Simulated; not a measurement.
# Single-point calculation of GaCo

The run: single-point calculation of GaCo (2 atoms in the cell). Method and program: DFT PBE, scalar-relativistic, plane waves, PAW, spin-polarised.

The structure derives from an entry of the Crystallography Open Database. It belongs to a series of runs on one base structure; here: bands on a fine mesh, Fermi surface. Figures and captions count atoms from 1; the log counts them from 0 in places.

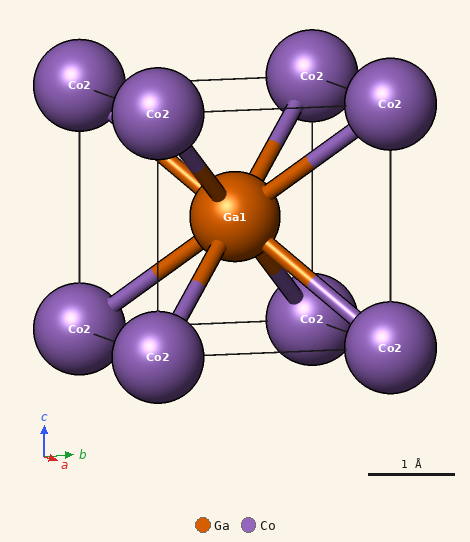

Figure 1. The input geometry (ball-and-stick view of the cell of the calculation, seen slightly off an axis; atoms are numbered from 1 in the order of the input). An atom can appear more than once, as a periodic image.

## The input
```yaml
crystal:
  lattice:
    - [2.8831002815, 0.0, 0.0]
    - [0.0, 2.8831002815, 0.0]
    - [0.0, 0.0, 2.8831002815]
  atoms:
    - { symbol: Ga, position: [0.5, 0.5, 0.5] }
    - { symbol: Co, position: [0.0, 0.0, 0.0], spin: 0.08 }
basis:
  ecutwfc: 420
  ecutrho_ratio: 4
kpoints:
  mp_grid: { grid: [12, 12, 12] }
hamiltonian:
  xc: pbe
scf:
  occupations: { method: gaussian, width: 0.05 }
  lower_state_search: "off"
output:
  forces: true
  stress: true
  eigenvalues: true
  populations: true
  eigenstates:
    nscf_kmesh: { grid: [20, 20, 20] }
    de_dk: true
    e_range: [-2.5, 2.5]
  write_density: true
  write_potential: true
  elf: true
  volumetric_format: npy
magnetization:
  spin_polarized: true
checkpoint:
  read: start.run
  write: ck
  compress: false
  write_wavefunctions: false
  write_every: 100000
```

Hardware: 4 threads of Arm Neoverse V1, 24 GiB of memory available, shared host.

Run as:
```bash
dft run input.yaml --threads 4 --pin off --max-ram 9216MiB --backend cpu --events-out ev --progress --plain --runs-dir out
```

## Log
```
Warning: checkpoint.read: spin seed differs: saved 587ea9117fa6…, current b9e657c09da4…; the loaded state replaces the seed-built initial guess (but the starting_ns of a DFT+U solve that opens without the state's occupation matrices), so the run may converge into the producing seed's basin, or, where the symmetry group that follows from this deck's starting moments and starting_ns does not hold the saved magnetisation, lose that magnetisation at its first build. Where atoms have moved since the state was saved, this difference can also decide whether moments are moved with them. A self-consistent run of this deck without the state starts from its starting moments and, under a DFT+U term, its starting_ns
Engine: dft, aarch64-unknown-linux-gnu
Pseudopotentials: kind: paw
Pseudopotential: Ga, paw, valence charge 13, recommended cutoff 420 eV (normal), Ga.paw
Pseudopotential: Co, paw, valence charge 17, recommended cutoff 420 eV (normal), Co.paw
Functional definition: PBE
  parameter kappa = 0.804
  parameter beta = 0.06672455060314922
  exchange = pbe_x(kappa = kappa, mu = beta*pi^2/3)
  correlation = pbe_c(beta = beta)
Crystal: 2 atoms, lattice volume = 23.965 Å³
Basis set: ecut = 420 eV, 461 PW (Γ), exchange–correlation on 40×40×40 points (8 copies of the dense FFT grid, shifted against one another)
Bands: 20, of which v1, the nominal top of the filled ones, is band 15 counted from 1 (14 counted from 0)
Symmetry: 48 space group operations
Space group: Pm-3m (ITA 221), of the structure as read, at distance tolerance 2.9e-5 Å
Magnetic group: BNS 221.92 (UNI 1594), of the structure as read, at distance tolerance 2.9e-5 Å
k-points: 84 of 1728
Non-local potential: Ga, projectors of the file, l = 0: 2, l = 1: 2, l = 2: 3, l = 3: 1
Non-local potential: Co, projectors of the file, l = 0: 3, l = 1: 2, l = 2: 3, l = 3: 1
PAW form: soft (Blöchl's): semilocal exchange-correlation on the pseudo side does not see the compensation charge
PAW one-centre angular grid: Ga, 590 points (default); XC on 64 Gauss nodes
PAW one-centre angular grid: Co, 590 points (default); XC on 64 Gauss nodes
Initial density: read from a saved state, or passed on in memory by an earlier SCF of this step, an earlier step, the calling program or the single point that the run made first
Stability of the state it starts from, as read at its close in the collinear treatment: not read negative (Ritz values of 1 − χ₀K, real part plus size of imaginary part, from 0.35 to 0.52, by its mixing steps under the symmetry group of the SCF that read it); its run was given moments
Starting moments: Σ|m| = 0.08 μB on 1 of 2 sites; this step starts from the density that it was given
Initial wavefunctions: pseudopotential atomic-orbital guess
Functional: x = pbe(κ = 0.804, μ = 0.2195149727645171), c = pbe(β = 0.06672455060314922)
iter 1 solved again at ethr=1.01e-8 eV; its pass at ethr=3.10e-3 eV (dr2=3.04e-6 eV) is discarded
SCF iter   1: F=—  HF=-8909.684293 eV  |F-HF|=—  |Δ(HF+E_count)|=         —  Δρ=5.89e-7 (↑4.78e-7 ↓5.89e-7)  dr2=2.18e-10  dr2_m=8.39e-13  M=0.064 μB ∫|m|=0.084 μB  β_m=0.30  ethr=1.01e-8  ⟨swp⟩=3.3  Hψ=24627  notcnv=0
preconditioner: auto → none  [metal: Δε(μ)=0.033 eV  Ē_g=15.006 eV  σ=0.050 eV  W_gap=0.35  n_scr=6 (ndim 8)  ℏωp=35.6 eV  f_vac=0.000  D(μ)=1.11/eV (n_scr^D=6)]
SCF iter   2: F=—  HF=-8909.684293 eV  |F-HF|=—  |Δ(HF+E_count)|=  1.89e-10  Δρ=1.05e-6 (↑1.05e-6 ↓9.71e-7)  dr2=6.70e-10  dr2_m=4.33e-13  M=0.064 μB ∫|m|=0.084 μB  β_m=0.30  ethr=1.00e-12  ⟨swp⟩=3.0  Hψ=7205  notcnv=0
SCF iter   3: F=—  HF=-8909.684293 eV  |F-HF|=—  |Δ(HF+E_count)|=  8.37e-11  Δρ=2.16e-7 (↑2.16e-7 ↓1.30e-7)  dr2=1.92e-11  dr2_m=5.22e-13  M=0.064 μB ∫|m|=0.084 μB  β_m=0.59  ethr=1.00e-12  ⟨swp⟩=2.0  Hψ=3884  notcnv=0
SCF iter   4: F=-8909.684293 eV  HF=-8909.684293 eV  |F-HF|=9.09e-12  |Δ(HF+E_count)|=    0.00e0  Δρ=1.56e-7 (↑6.83e-8 ↓1.56e-7)  dr2=8.22e-12  dr2_m=4.81e-13  M=0.064 μB ∫|m|=0.084 μB  ethr=1.00e-12  ⟨swp⟩=5.0  Hψ=12804  notcnv=0
SCF 1 converged in 4 iterations: F = -8909.684293 eV  dr2 = 8.22e-12
  greatest PAW one-centre occupation: 1.001 electrons in one spin orbital (limit 2), on the Co atom at site 1 (counted from 0), in its partial waves of l = 1
NSCF: frozen V_eff on 286 k-points
SCF converged after 4 iterations
Magnetization: 0.0643 μB (15.0321 up, 14.9679 down)
Absolute magnetization: 0.0842 μB (∫|ρ↑−ρ↓|, with the PAW one-centre terms)
Spin contamination: 0.0005 ħ² per cell (⟨S²⟩ above its minimum at these occupations)
Per-site moments (μB) at R_I (Å): [(-0.0028660839035825163, 1.0299457102427898), (0.07383726356576172, 1.0299457102427898)]
Free energy (F): -8909.684293 eV
Harris-Foulkes:  -8909.684293 eV  (|F-HF|=9.09e-12)
Internal energy: -8909.682901 eV  (E = F + TS)
E sigma→0 (E₀):  -8909.683597 eV
Entropy (-TS):   -0.001393 eV (-0.696 meV/atom)
Fermi energy:    16.824334 eV
--- Per-component energies (eV) ---
  E_band       = -219.234296
  E_kinetic    = 573.193993
  E_local      = -4494.913400  (includes V_loc(G=0)·N_el)
  E_nonlocal   = 884.671572
  E_hartree    = 1995.000289
  E_xc         = -228.847437
  E_vxc        = -264.366164  (∫ρ·V_xc dr)
  E_paw        = -3508.491046  (= ΣΔE_a)
  E_vpaw       = -907.820661  (= ΣTr[D̂ρ^β])
  E_aug_tail   = -0.000019  (compensation charges beyond the density's cutoff)
  E_ewald      = -4130.296854
  E_smearing   = -0.001393  (= −TS)
  E_closure    = 0.000000  (closes the sum)
  Σ components = -8909.684293   (vs F -8909.684293, Δ=0.00e0)
--- Forces (eV/Å), atoms counted from 1 ---
  atom   1  Ga     0.00000000    -0.00000000    -0.00000000
  atom   2  Co    -0.00000000    -0.00000000     0.00000000
  max |Σ_I F_I| component: 2.00e-29 eV/Å
--- Stress (GPa, compression-positive) ---
       -0.312369       0.000000       0.000000
       -0.000000      -0.312369       0.000000
        0.000000       0.000000      -0.312369
  P = ⅓ Tr σ = -0.3124 GPa (-3.124 kbar)
--- Band table (eV; the first three rows and the last of 168) ---
  k-point 0 ↑: bands = ["-77.9007", "-41.2080", "-41.2080", "-41.2080", "1.6554", "1.6554", "1.9985", "1.9985", "1.9985", "4.7412", "14.2203", "14.2203", "16.0588", "16.0588", "16.0588", "21.9601", "21.9601", "21.9601", "27.7370", "27.7370"]
  k-point 1 ↑: bands = ["-77.9005", "-41.2105", "-41.2078", "-41.2078", "1.6590", "1.6736", "1.9919", "1.9919", "2.0001", "4.8721", "14.1966", "14.2347", "15.9713", "15.9713", "16.0592", "20.9880", "22.1910", "22.1910", "27.7609", "28.2980"]
  k-point 2 ↑: bands = ["-77.9000", "-41.2174", "-41.2073", "-41.2073", "1.6689", "1.7220", "1.9740", "1.9740", "2.0042", "5.2651", "14.0506", "14.2746", "15.7525", "15.7525", "16.0604", "19.2377", "22.8401", "22.8401", "27.8323", "28.6766"]
  k-point 83 ↓: bands = ["-77.8037", "-41.1510", "-41.1510", "-41.1510", "1.7391", "1.7391", "1.7391", "2.1598", "2.1598", "12.7363", "12.7363", "12.7363", "16.6761", "16.6761", "17.4143", "20.5995", "20.5995", "20.5995", "21.5797", "21.5797"]
--- Löwdin populations: 2 sites ---
  site symbol       q [e]    m [muB]
     0     Ga     13.3878    -0.0057
     1     Co     16.4849     0.0724
  spilling = 0.004242 (of n_electrons = 30.000000)
--- Fermi surface from the table of eigenstates, both spin states counted (twice the sheets' area in a run without spin) ---
  How far the three rows differ hints at the mesh's error and does not bound it.
  reading                E - E_F (eV)   area (Å⁻²)  resistivity times mean free path along x, y, z (Ω·m²), under one mean free path over the surface
  by tetrahedra                0.0200       22.670  1.3485e-15  1.3485e-15  1.3485e-15
  by the states' slopes  not read: the table lacks a row of a band that the level cuts (widen output.eigenstates.e_range, raise output.eigenstates.top_band)
  on every second point        0.0406       23.291  1.3126e-15  1.3126e-15  1.3126e-15
```

## File populations.tsv
```
# site	symbol	l	j	q_up	q_dn
# orbitals = lowdin
# n_electrons = 30.000000
# spilling = 0.004242
0	Ga	0_4S	-	0.543804	0.545457
0	Ga	1_4P	-	1.155128	1.159099
0	Ga	2_3D	-	4.992106	4.992210
1	Co	0_3S	-	0.981426	0.981457
1	Co	0_4S	-	0.208565	0.209214
1	Co	1_3P	-	2.995628	2.995631
1	Co	2_3D	-	4.093063	4.019965
```

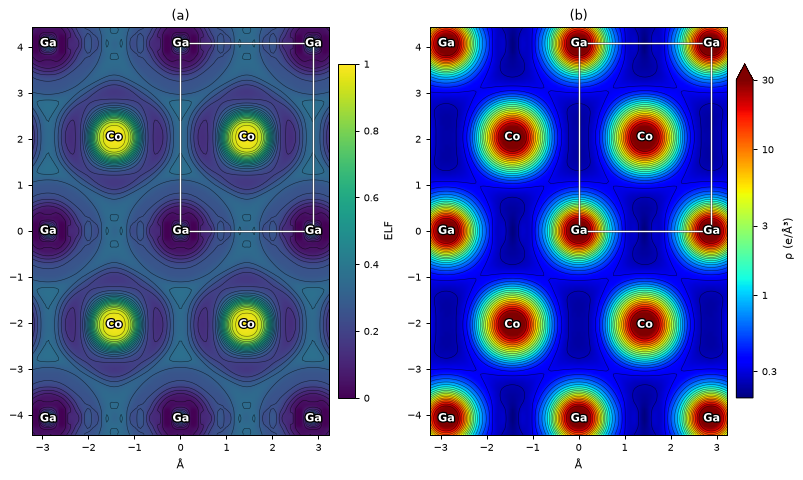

Figure 2. (a) ELF; (b) valence pseudo-density on the (011) plane of the conventional cell. The section cuts through Ga and Co sites. Ga–Co (2.50 Å): the density is about 0.33 e/Å³ at the midpoint; the ELF is about 0.30 at the midpoint; no localised pair between them. Away from the nuclei the density in this plane falls to 0.2 e/Å³ at its lowest. The strong features right at Ga and Co lie inside the PAW spheres (semicore, d or f shells) and say nothing about bonding. The fields are those of the smooth PAW valence density.

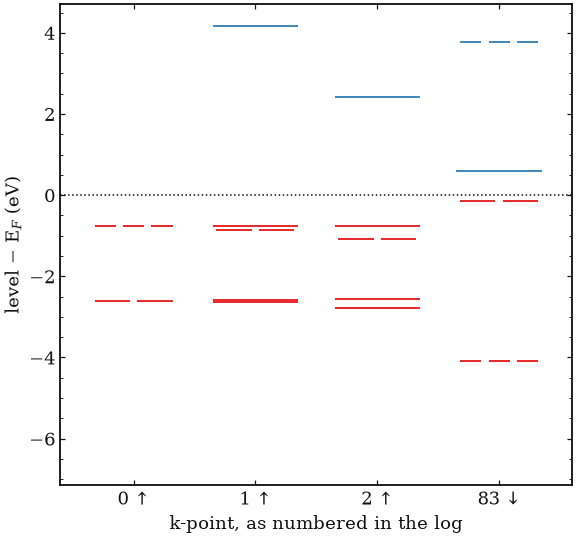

Figure 3. Kohn–Sham levels near the Fermi level (dotted) at the few k-points that the log prints; levels within 0.02 eV of each other stand side by side. The system is metallic on the full mesh.

## Summary

- outcome: converged
- space group (tolerance 0.01 Å): Pm-3m (221)
- electrons treated: 30
- free energy: −8909.6843 eV
- Fermi energy: 16.824 eV
- gap on the k-point mesh: none (metallic)
- net moment of the cell: 0.06 μB
- integrated absolute moment: 0.08 μB
- pressure: −0.31 GPa
- largest force (length of the vector): under 0.001 eV/Å
- wall time: 3.7 s (CPU time 13 s)
- peak memory: 0.44 GiB

## Notes

The program warns: the state was not tested for a lower one.
